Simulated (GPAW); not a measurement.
# Real and imaginary parts of ε for BeTe

BeTe (space group F4̄3m, No. 216), a = 5.553 Å. The run used LDA in GPAW, in the random-phase approximation with local fields, on a mesh of 16 × 16 × 16 k-points, with Lorentzian lines of 0.20 eV full width, widened afterwards by a Gaussian of 0.37 eV to dampen the ripples of the k-mesh.

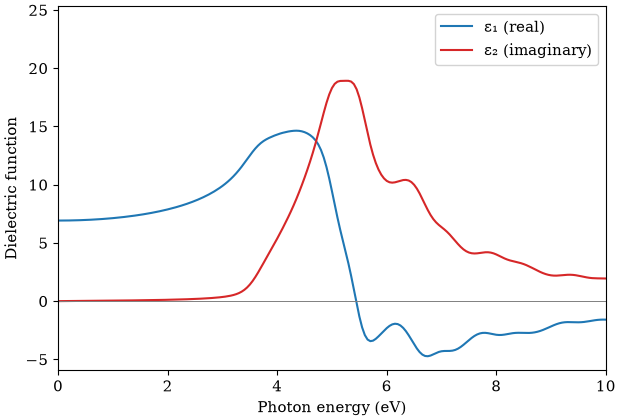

**What refractive index does the plot give for light well below the gap?** √6.91 = 2.63.

**At which photon energy is ε₂ largest?** At 5.2 eV.

Weak waves in the curves can still stem from the k-mesh. Excitons are missing, so measured absorption is stronger near its onset. The smallest gap of all, 1.79 eV on the mesh, is indirect; the weak absorption that sets in there needs phonons and is missing here. LDA as a rule gives too small gaps, so direct absorption probably starts at a higher energy in the real crystal. Spin–orbit coupling, sizeable for Te, isn't included.

Unless a measurement is named, the values are calculated.

Wall times in the study that this comes from, which may hold more runs than are used here (GPAW, LDA, BeTe, 2 atoms, cutoff 450 eV), all on 1 thread of Arm Neoverse V2, shared host:

| run | k-mesh | local-field cutoff | wall time |
| --- | --- | --- | --- |
| SCF | 7×7×7 | – | 2.3 s |
| states at fixed density | 16×16×16 | – | 54 s |
| dielectric function | 16×16×16 | 60 eV | 6.5 s |

Each time is that of one step. Some steps read the files of earlier runs, which need not all be listed here.
